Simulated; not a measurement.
# CH6NOSi radical: single points with varied inputs

Aim: run CH6NOSi radical under a spread of inputs, and see what each costs and gives.

Program: an electronic-structure code, Gaussian basis. Level of theory: the settings change from run to run. These are calculated values, not measurements.

## Step 1: The geometry

The geometry comes from an earlier relaxation with PBE0-D4 in a triple-zeta def2 set; it is a stationary point, not always the lowest conformer.

SMILES `CO[SiH]N`, 10 atoms, charge 0, spin multiplicity 2.

Atoms are counted from 1 here; the program's logs count them from 0.

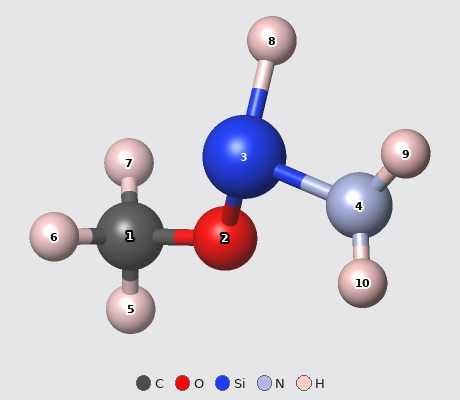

The geometry (carbon dark grey, oxygen red, silicon blue, nitrogen light blue, hydrogen pink); atoms are numbered from 1 in the order of the file.

## Step 2: PBE/x2c-TZVPPall

in.yaml reads:

```yaml
crystal:
  periodic: [false, false, false]
  atoms:
    - {symbol: C, position_ang: [-1.728473, -0.307999, -0.635055]}
    - {symbol: O, position_ang: [-0.397452, 0.143771, -0.555572]}
    - {symbol: Si, position_ang: [0.605788, -0.176560, 0.712084]}
    - {symbol: N, position_ang: [2.163434, 0.341204, 0.227318]}
    - {symbol: H, position_ang: [-2.083210, -0.145421, -1.654391]}
    - {symbol: H, position_ang: [-1.812269, -1.375575, -0.403046]}
    - {symbol: H, position_ang: [-2.378196, 0.248232, 0.049744]}
    - {symbol: H, position_ang: [0.268290, 0.639382, 1.928439]}
    - {symbol: H, position_ang: [2.834478, 0.622074, 0.923827]}
    - {symbol: H, position_ang: [2.610611, -0.040208, -0.590447]}
basis:
  gaussian: {orbitals: x2c-TZVPPall}
magnetization: {spin_polarized: true, initial_magnetization: 1}
hamiltonian: {xc: {name: PBE}}
output: {forces: true}
```

Run with:

```bash
$ dft run in.yaml --threads 2 --pin off --events-out ev --progress --plain --max-ram 32768MiB --backend cpu
```

Log:

```text
Functional definition: PBE
  name "PBE"
  cite "Perdew, Burke & Ernzerhof, Phys. Rev. Lett. 77, 3865 (1996) doi:10.1103/PhysRevLett.77.3865"
  parent pbe
  parameter kappa = 0.804
  parameter beta = 0.06672455060314922
  exchange = pbe_x(kappa = kappa, mu = beta*pi^2/3)
  correlation = pbe_c(beta = beta)
1142 factors; their error is unknown
mean field evaluation 1: about -12545.4691 eV, gradient 6.5e1 eV
mean field evaluation 2: about -12479.6473 eV, gradient 1.3e2 eV
mean field evaluation 4: about -12560.8766 eV, gradient 1.4e1 eV
mean field evaluation 8: about -12561.5794 eV, gradient 1.2e-1 eV
mean field evaluation 16: about -12561.5531 eV, gradient 3.9e-4 eV
mean field -12561.55307361 eV, -461.6285609286 hartree, gradient 1.7e-5 eV, S^2 0.751834; 0 other end points of the search recorded, 0 dependent functions left out
the calculation of the forces begins
reference -12561.55311641 eV, -461.6285625015 hartree; 21, 20 occupied and 198, 199 virtual orbitals, 1142 factors
Total energy: -12561.55311641 eV, -461.6285625015 hartree
Relativity: scalar
Atom 0 at    -1.728473    -0.307999    -0.635055 Å, force    -0.243032    -0.085637    -0.014841 eV/Å
Atom 1 at    -0.397452     0.143771    -0.555572 Å, force     0.169668     0.308120    -0.409396 eV/Å
Atom 2 at     0.605788    -0.176560     0.712084 Å, force    -0.001768    -0.432982     0.423876 eV/Å
Atom 3 at     2.163434     0.341204     0.227318 Å, force    -0.032862     0.209601    -0.076664 eV/Å
Atom 4 at    -2.083210    -0.145421    -1.654391 Å, force    -0.089927     0.032714    -0.218988 eV/Å
Atom 5 at    -1.812269    -1.375575    -0.403046 Å, force    -0.040343    -0.230334     0.049451 eV/Å
Atom 6 at    -2.378196     0.248232     0.049744 Å, force    -0.163684     0.108547     0.139507 eV/Å
Atom 7 at     0.268290     0.639382     1.928439 Å, force    -0.017216     0.133244     0.147026 eV/Å
Atom 8 at     2.834478     0.622074     0.923827 Å, force     0.246139     0.092946     0.228166 eV/Å
Atom 9 at     2.610611    -0.040208    -0.590447 Å, force     0.173026    -0.136219    -0.268138 eV/Å
Dipole moment:     0.125453    -0.084496    -0.020546 e Å
```

Run time: 6.5 s. Hardware: 2 threads, shared host.

Largest force 0.606 eV/Å, dipole 0.73 D, ⟨S²⟩ 0.752.

## Step 3: B3LYP5/cc-pVDZ

Options: density fitting with cc-pVTZ-jkfit.

in.yaml: that of step 2 with these lines changed.

```diff
@@ -14,5 +14,4 @@
 basis:
-  gaussian: {orbitals: x2c-TZVPPall}
+  gaussian: {orbitals: cc-pVDZ, fitting: {mean_field: cc-pVTZ-jkfit}}
 magnetization: {spin_polarized: true, initial_magnetization: 1}
-hamiltonian: {xc: {name: PBE}}
-output: {forces: true}
+hamiltonian: {xc: {name: B3LYP5}}
```

Launched as before.

Log:

```text
Functional definition: B3LYP5
  name "B3LYP5"
  cite "Stephens, Devlin, Chabalowski & Frisch, J. Phys. Chem. 98, 11623 (1994) doi:10.1021/j100096a001"
  cite "Becke, Phys. Rev. A 38, 3098 (1988) doi:10.1103/PhysRevA.38.3098"
  cite "Lee, Yang & Parr, Phys. Rev. B 37, 785 (1988) doi:10.1103/PhysRevB.37.785"
  cite "Vosko, Wilk & Nusair, Can. J. Phys. 58, 1200 (1980) doi:10.1139/p80-159"
  parameter a0 = 0.2
  parameter ax = 0.72
  parameter ac = 0.81
  exchange = (1 - a0 - ax)*slater_x + ax*b88_x + a0*exact_x
  correlation = (1 - ac)*vwn5_c + ac*lyp_c
538 factors; integrals over basis functions are off by at most 1.1e-1 eV
mean field evaluation 1: about -12536.0889 eV, gradient 4.9e1 eV
mean field evaluation 2: about -12517.4369 eV, gradient 7.9e1 eV
mean field evaluation 4: about -12545.6474 eV, gradient 3.7e0 eV
mean field evaluation 8: about -12545.7075 eV, gradient 1.3e-1 eV
mean field evaluation 16: about -12545.7075 eV, gradient 2.7e-5 eV
mean field -12545.70754804 eV, -461.0462486044 hartree, gradient 2.7e-5 eV, S^2 0.751990; 0 other end points of the search recorded, 0 dependent functions left out
reference -12545.70779050 eV, -461.0462575148 hartree; 21, 20 occupied and 69, 70 virtual orbitals, 538 factors
Total energy: -12545.70779050 eV, -461.0462575148 hartree
```

Run time: 2.3 s. Hardware: 2 threads, shared host.

⟨S²⟩ 0.752.

## Step 4: revPBE/def2-mTZVP

Set apart from the defaults: charge +1, multiplicity 1, atoms shaken by 0.08 Å, D4 dispersion, relativity set to none.

in.yaml reads:

```yaml
crystal:
  periodic: [false, false, false]
  atoms:
    - {symbol: C, position_ang: [-1.688751, -0.230405, -0.519909]}
    - {symbol: O, position_ang: [-0.250348, 0.071284, -0.448544]}
    - {symbol: Si, position_ang: [0.699046, -0.112985, 0.734584]}
    - {symbol: N, position_ang: [2.142314, 0.405342, 0.282708]}
    - {symbol: H, position_ang: [-2.115149, -0.087369, -1.512366]}
    - {symbol: H, position_ang: [-1.845368, -1.334686, -0.567854]}
    - {symbol: H, position_ang: [-2.362945, 0.341126, 0.154326]}
    - {symbol: H, position_ang: [0.278880, 0.692686, 1.980436]}
    - {symbol: H, position_ang: [2.920405, 0.694106, 0.857743]}
    - {symbol: H, position_ang: [2.583022, -0.228883, -0.558894]}
basis:
  gaussian: {orbitals: def2-mTZVP}
total_charge: 1
hamiltonian: {xc: {name: revPBE}, dispersion: d4, pseudopotentials: {relativity: none}}
output: {forces: true}
```

Same command.

Log:

```text
Functional definition: revPBE
  name "revPBE"
  cite "Zhang & Yang, Phys. Rev. Lett. 80, 890 (1998) doi:10.1103/PhysRevLett.80.890"
  cite "Perdew, Burke & Ernzerhof, Phys. Rev. Lett. 77, 3865 (1996) doi:10.1103/PhysRevLett.77.3865"
  parameter kappa = 1.245
  parameter beta = 0.06672455060314922
  exchange = pbe_x(kappa = kappa, mu = beta*pi^2/3)
  correlation = pbe_c(beta = beta)
952 factors; their error is unknown
mean field evaluation 1: about -12511.9420 eV, gradient 1.2e2 eV
mean field evaluation 2: about -12368.1952 eV, gradient 2.5e2 eV
mean field evaluation 4: about -12536.2422 eV, gradient 4.7e1 eV
mean field evaluation 8: about -12540.1875 eV, gradient 3.8e-1 eV
mean field evaluation 16: about -12540.1425 eV, gradient 2.2e-4 eV
mean field -12540.14254858 eV, -460.8417386466 hartree, gradient 1.4e-5 eV, S^2 0.000000; 0 other end points of the search recorded, 0 dependent functions left out
the calculation of the forces begins
reference -12540.14259934 eV, -460.8417405117 hartree; 20, 20 occupied and 82, 82 virtual orbitals, 952 factors
Total energy: -12540.62920315 eV, -460.8596228720 hartree
Atom 0 at    -1.688751    -0.230405    -0.519909 Å, force    -1.106336    -1.329642    -0.964911 eV/Å
Atom 1 at    -0.250348     0.071284    -0.448544 Å, force    -3.836027    -0.661049    -3.057400 eV/Å
Atom 2 at     0.699046    -0.112985     0.734584 Å, force    -0.821430     2.094254     4.526216 eV/Å
Atom 3 at     2.142314     0.405342     0.282708 Å, force     4.671328    -2.408196    -3.785462 eV/Å
Atom 4 at    -2.115149    -0.087369    -1.512366 Å, force     0.723453     1.164697    -0.667794 eV/Å
Atom 5 at    -1.845368    -1.334686    -0.567854 Å, force     0.243955     0.323739     1.240815 eV/Å
Atom 6 at    -2.362945     0.341126     0.154326 Å, force     0.861377    -0.375334     0.291463 eV/Å
Atom 7 at     0.278880     0.692686     1.980436 Å, force    -0.044092    -1.158215    -0.154326 eV/Å
Atom 8 at     2.920405     0.694106     0.857743 Å, force     0.340479     0.079224     0.631196 eV/Å
Atom 9 at     2.583022    -0.228883    -0.558894 Å, force    -1.032706     2.270523     1.940204 eV/Å
Dipole moment:     0.352226    -0.359777     0.307911 e Å
```

Run time: 2.2 s. Hardware: 2 threads, shared host.

Largest force 6.477 eV/Å.

## Step 5: BLYP/def2-mTZVP

Options: restricted open-shell orbitals, density fitting with cc-pVTZ-jkfit, D3(BJ) dispersion, the search for lower states set to light.

in.yaml reads:

```yaml
crystal:
  periodic: [false, false, false]
  atoms:
    - {symbol: C, position_ang: [-1.728473, -0.307999, -0.635055]}
    - {symbol: O, position_ang: [-0.397452, 0.143771, -0.555572]}
    - {symbol: Si, position_ang: [0.605788, -0.176560, 0.712084]}
    - {symbol: N, position_ang: [2.163434, 0.341204, 0.227318]}
    - {symbol: H, position_ang: [-2.083210, -0.145421, -1.654391]}
    - {symbol: H, position_ang: [-1.812269, -1.375575, -0.403046]}
    - {symbol: H, position_ang: [-2.378196, 0.248232, 0.049744]}
    - {symbol: H, position_ang: [0.268290, 0.639382, 1.928439]}
    - {symbol: H, position_ang: [2.834478, 0.622074, 0.923827]}
    - {symbol: H, position_ang: [2.610611, -0.040208, -0.590447]}
basis:
  gaussian: {orbitals: def2-mTZVP, fitting: {mean_field: cc-pVTZ-jkfit}}
magnetization: {spin_polarized: false, initial_magnetization: 1}
hamiltonian: {xc: {name: BLYP}, dispersion: d3bj}
scf: {lower_state_search: light}
```

Launched as before.

Log:

```text
Functional definition: BLYP
  name "BLYP"
  cite "Becke, Phys. Rev. A 38, 3098 (1988) doi:10.1103/PhysRevA.38.3098"
  cite "Lee, Yang & Parr, Phys. Rev. B 37, 785 (1988) doi:10.1103/PhysRevB.37.785"
  parameter beta = 0.0042
  parameter a = 0.04918
  parameter b = 0.132
  parameter c = 0.2533
  parameter d = 0.349
  exchange = b88_x(beta = beta)
  correlation = lyp_c(a = a, b = b, c = c, d = d)
538 factors; integrals over basis functions are off by at most 1.9e-1 eV
mean field evaluation 1: about -12531.5390 eV, gradient 9.7e1 eV
mean field evaluation 2: about -12531.5391 eV, gradient 9.7e1 eV
mean field evaluation 4: about -12546.7104 eV, gradient 3.4e1 eV
mean field evaluation 8: about -12549.5978 eV, gradient 4.9e-1 eV
mean field evaluation 16: about -12549.5987 eV, gradient 7.0e-5 eV
mean field evaluation 32: about -12509.8242 eV, gradient 4.7e1 eV
mean field -12549.59868055 eV, -461.1892450868 hartree, gradient 7.0e-5 eV, S^2 0.750000; 2 other end points of the search recorded, 0 dependent functions left out
reference -12549.59904718 eV, -461.1892585602 hartree; 21, 20 occupied and 81, 82 virtual orbitals, 538 factors
Total energy: -12549.97834748 eV, -461.2031975892 hartree
```

Wall time 4.1 s (2 threads, shared host).

## Step 6: BLYP/def2-mTZVPP

This run has D3(BJ) with three-body dispersion, high accuracy.

in.yaml: that of step 5 with these lines changed.

```diff
@@ -14,5 +14,6 @@
 basis:
-  gaussian: {orbitals: def2-mTZVP, fitting: {mean_field: cc-pVTZ-jkfit}}
-magnetization: {spin_polarized: false, initial_magnetization: 1}
-hamiltonian: {xc: {name: BLYP}, dispersion: d3bj}
-scf: {lower_state_search: light}
+  gaussian: {orbitals: def2-mTZVPP}
+magnetization: {spin_polarized: true, initial_magnetization: 1}
+hamiltonian: {xc: {name: BLYP}, dispersion: d3bjatm}
+accuracy: high
+output: {forces: true}
```

Launched as before.

Log:

```text
Functional definition: BLYP
  name "BLYP"
  cite "Becke, Phys. Rev. A 38, 3098 (1988) doi:10.1103/PhysRevA.38.3098"
  cite "Lee, Yang & Parr, Phys. Rev. B 37, 785 (1988) doi:10.1103/PhysRevB.37.785"
  parameter beta = 0.0042
  parameter a = 0.04918
  parameter b = 0.132
  parameter c = 0.2533
  parameter d = 0.349
  exchange = b88_x(beta = beta)
  correlation = lyp_c(a = a, b = b, c = c, d = d)
2608 factors; integrals over basis functions are off by at most 1.9e-8 eV
mean field evaluation 1: about -12533.1390 eV, gradient 6.7e1 eV
mean field evaluation 2: about -12458.7428 eV, gradient 1.4e2 eV
mean field evaluation 4: about -12549.0135 eV, gradient 1.6e1 eV
mean field evaluation 8: about -12549.9175 eV, gradient 3.8e-1 eV
mean field evaluation 16: about -12549.9160 eV, gradient 9.5e-5 eV
mean field -12549.91604837 eV, -461.2009081391 hartree, gradient 7.7e-8 eV, S^2 0.751518; 0 other end points of the search recorded, 0 dependent functions left out
the calculation of the forces begins
reference -12549.91610513 eV, -461.2009102249 hartree; 21, 20 occupied and 103, 104 virtual orbitals, 2608 factors
Total energy: -12550.29538724 eV, -461.2148485852 hartree
Atom 0 at    -1.728473    -0.307999    -0.635055 Å, force    -0.687073    -0.206823    -0.094960 eV/Å
Atom 1 at    -0.397452     0.143771    -0.555572 Å, force     0.338841     0.481475    -0.585801 eV/Å
Atom 2 at     0.605788    -0.176560     0.712084 Å, force    -0.077357    -0.607551     0.863014 eV/Å
Atom 3 at     2.163434     0.341204     0.227318 Å, force     0.150438     0.344160    -0.166593 eV/Å
Atom 4 at    -2.083210    -0.145421    -1.654391 Å, force    -0.086936     0.033014    -0.217043 eV/Å
Atom 5 at    -1.812269    -1.375575    -0.403046 Å, force    -0.031487    -0.227533     0.039790 eV/Å
Atom 6 at    -2.378196     0.248232     0.049744 Å, force    -0.156428     0.115621     0.145113 eV/Å
Atom 7 at     0.268290     0.639382     1.928439 Å, force    -0.004451     0.118904     0.069947 eV/Å
Atom 8 at     2.834478     0.622074     0.923827 Å, force     0.326564     0.108405     0.272521 eV/Å
Atom 9 at     2.610611    -0.040208    -0.590447 Å, force     0.227890    -0.159672    -0.325989 eV/Å
Dipole moment:     0.094682    -0.086193     0.002549 e Å
```

It took 10 s on 2 threads, shared host.

Largest force 1.058 eV/Å, dipole 0.62 D, ⟨S²⟩ 0.752.

## Step 7: PBEsol/x2c-TZVPPall

Set apart from the defaults: atoms shaken by 0.03 Å, relativity set to none, the search for lower states set to light.

in.yaml reads:

```yaml
crystal:
  periodic: [false, false, false]
  atoms:
    - {symbol: C, position_ang: [-1.720823, -0.243791, -0.616430]}
    - {symbol: O, position_ang: [-0.423701, 0.139883, -0.519054]}
    - {symbol: Si, position_ang: [0.611787, -0.164669, 0.679460]}
    - {symbol: N, position_ang: [2.121314, 0.354614, 0.165671]}
    - {symbol: H, position_ang: [-2.101911, -0.159703, -1.650632]}
    - {symbol: H, position_ang: [-1.793650, -1.437227, -0.383461]}
    - {symbol: H, position_ang: [-2.394381, 0.253709, 0.033460]}
    - {symbol: H, position_ang: [0.288815, 0.646093, 1.914007]}
    - {symbol: H, position_ang: [2.858472, 0.662309, 0.958728]}
    - {symbol: H, position_ang: [2.621001, -0.038773, -0.638313]}
basis:
  gaussian: {orbitals: x2c-TZVPPall}
magnetization: {spin_polarized: true, initial_magnetization: 1}
hamiltonian: {xc: {name: PBEsol}, pseudopotentials: {relativity: none}}
scf: {lower_state_search: light}
output: {forces: true}
```

Same command.

Log:

```text
Functional definition: PBEsol
  name "PBEsol"
  cite "Perdew et al., Phys. Rev. Lett. 100, 136406 (2008) doi:10.1103/PhysRevLett.100.136406"
  cite "Perdew, Burke & Ernzerhof, Phys. Rev. Lett. 77, 3865 (1996) doi:10.1103/PhysRevLett.77.3865"
  parent pbesol
  exchange = pbesol_x
  correlation = pbesol_c
1142 factors; their error is unknown
mean field evaluation 1: about -12491.7893 eV, gradient 6.4e1 eV
mean field evaluation 2: about -12427.6979 eV, gradient 1.3e2 eV
mean field evaluation 4: about -12506.8092 eV, gradient 1.2e1 eV
mean field evaluation 8: about -12507.3724 eV, gradient 1.1e-1 eV
mean field evaluation 16: about -12507.3453 eV, gradient 3.1e-4 eV
mean field -12507.34530918 eV, -459.6364623291 hartree, gradient 1.5e-5 eV, S^2 0.751604; 0 other end points of the search recorded, 0 dependent functions left out
the calculation of the forces begins
reference -12507.34535198 eV, -459.6364639021 hartree; 21, 20 occupied and 198, 199 virtual orbitals, 1142 factors
WARN: the results are in doubt because the basis set is contracted for relativity, which is off
Total energy: -12507.34535198 eV, -459.6364639021 hartree
Atom 0 at    -1.720823    -0.243791    -0.616430 Å, force    -0.693123    -4.123823    -0.838438 eV/Å
Atom 1 at    -0.423701     0.139883    -0.519054 Å, force     0.643134     1.189145    -0.987910 eV/Å
Atom 2 at     0.611787    -0.164669     0.679460 Å, force    -0.280502    -0.817312     1.349238 eV/Å
Atom 3 at     2.121314     0.354614     0.165671 Å, force     3.434759     1.284779     1.727126 eV/Å
Atom 4 at    -2.101911    -0.159703    -1.650632 Å, force     0.170969     0.216536    -0.001784 eV/Å
Atom 5 at    -1.793650    -1.437227    -0.383461 Å, force    -0.155393     2.182315    -0.291141 eV/Å
Atom 6 at    -2.394381     0.253709     0.033460 Å, force    -0.848728     0.822590     1.059034 eV/Å
Atom 7 at     0.288815     0.646093     1.914007 Å, force     0.041221     0.074408     0.069146 eV/Å
Atom 8 at     2.858472     0.662309     0.958728 Å, force    -2.151498    -0.912760    -2.339511 eV/Å
Atom 9 at     2.621001    -0.038773    -0.638313 Å, force    -0.160840     0.084122     0.254240 eV/Å
Dipole moment:     0.208381    -0.025055    -0.028568 e Å
In doubt: the basis set is contracted for relativity, which is off
```

Run time: 6 s. Hardware: 2 threads, shared host.

Largest force 4.265 eV/Å, dipole 1.02 D, ⟨S²⟩ 0.752. The log holds a warning on this run.

## Step 8: BLYP/def2-SVPD

Options: multiplicity 4, restricted open-shell orbitals, atoms shaken by 0.15 Å, D4 dispersion.

in.yaml reads:

```yaml
crystal:
  periodic: [false, false, false]
  atoms:
    - {symbol: C, position_ang: [-1.505346, -0.532703, -0.661363]}
    - {symbol: O, position_ang: [-0.518412, 0.330229, -0.690021]}
    - {symbol: Si, position_ang: [0.538463, -0.327197, 0.821644]}
    - {symbol: N, position_ang: [2.137054, 0.239390, 0.323139]}
    - {symbol: H, position_ang: [-2.026379, -0.014027, -1.612675]}
    - {symbol: H, position_ang: [-1.754411, -1.113286, -0.255053]}
    - {symbol: H, position_ang: [-2.370828, 0.394121, -0.033321]}
    - {symbol: H, position_ang: [0.261197, 0.564852, 1.782201]}
    - {symbol: H, position_ang: [2.812764, 0.562668, 0.850263]}
    - {symbol: H, position_ang: [2.840088, 0.061354, -0.740147]}
basis:
  gaussian: {orbitals: def2-SVPD}
magnetization: {spin_polarized: false, initial_magnetization: 3}
hamiltonian: {xc: {name: BLYP}, dispersion: d4}
output: {forces: true}
```

Same command.

Log:

```text
Functional definition: BLYP
  name "BLYP"
  cite "Becke, Phys. Rev. A 38, 3098 (1988) doi:10.1103/PhysRevA.38.3098"
  cite "Lee, Yang & Parr, Phys. Rev. B 37, 785 (1988) doi:10.1103/PhysRevB.37.785"
  parameter beta = 0.0042
  parameter a = 0.04918
  parameter b = 0.132
  parameter c = 0.2533
  parameter d = 0.349
  exchange = b88_x(beta = beta)
  correlation = lyp_c(a = a, b = b, c = c, d = d)
1141 factors; their error is unknown
mean field evaluation 1: about -12512.7922 eV, gradient 8.2e1 eV
mean field evaluation 2: about -12439.1181 eV, gradient 1.6e2 eV
mean field evaluation 4: about -12513.6661 eV, gradient 5.0e1 eV
mean field evaluation 8: about -12528.6334 eV, gradient 8.7e0 eV
mean field evaluation 16: about -12529.2305 eV, gradient 1.5e-2 eV
mean field evaluation 32: about -12527.9152 eV, gradient 1.0e1 eV
mean field evaluation 64: about -12528.9174 eV, gradient 1.2e0 eV
mean field -12529.18494963 eV, -460.4390543123 hartree, gradient 4.9e-5 eV, S^2 3.750000; 6 other end points of the search recorded, 0 dependent functions left out
the calculation of the forces begins
reference -12529.18532382 eV, -460.4390680635 hartree; 22, 19 occupied and 113, 116 virtual orbitals, 1141 factors
Total energy: -12529.59538316 eV, -460.4541374665 hartree
Atom 0 at    -1.505346    -0.532703    -0.661363 Å, force     8.124926    28.290287   -24.059942 eV/Å
Atom 1 at    -0.518412     0.330229    -0.690021 Å, force     3.417917    -0.231391     2.850936 eV/Å
Atom 2 at     0.538463    -0.327197     0.821644 Å, force     2.393684    -1.512803    -2.803645 eV/Å
Atom 3 at     2.137054     0.239390     0.323139 Å, force    -2.016965    -2.817890    -7.532566 eV/Å
Atom 4 at    -2.026379    -0.014027    -1.612675 Å, force    -0.743879    -2.497792     1.336124 eV/Å
Atom 5 at    -1.754411    -1.113286    -0.255053 Å, force   -10.718979   -27.291472    19.087791 eV/Å
Atom 6 at    -2.370828     0.394121    -0.033321 Å, force    -0.700962     1.067486     0.750896 eV/Å
Atom 7 at     0.261197     0.564852     1.782201 Å, force    -1.302481     2.517884     2.909944 eV/Å
Atom 8 at     2.812764     0.562668     0.850263 Å, force     4.345961     2.080534     4.413112 eV/Å
Atom 9 at     2.840088     0.061354    -0.740147 Å, force    -2.799221     0.395157     3.047349 eV/Å
Dipole moment:     0.117991    -0.181126    -0.073426 e Å
```

Run time: 13 s. Hardware: 2 threads, shared host.

Largest force 38.016 eV/Å, dipole 1.10 D.

(Part 1 of 2 ends here.)
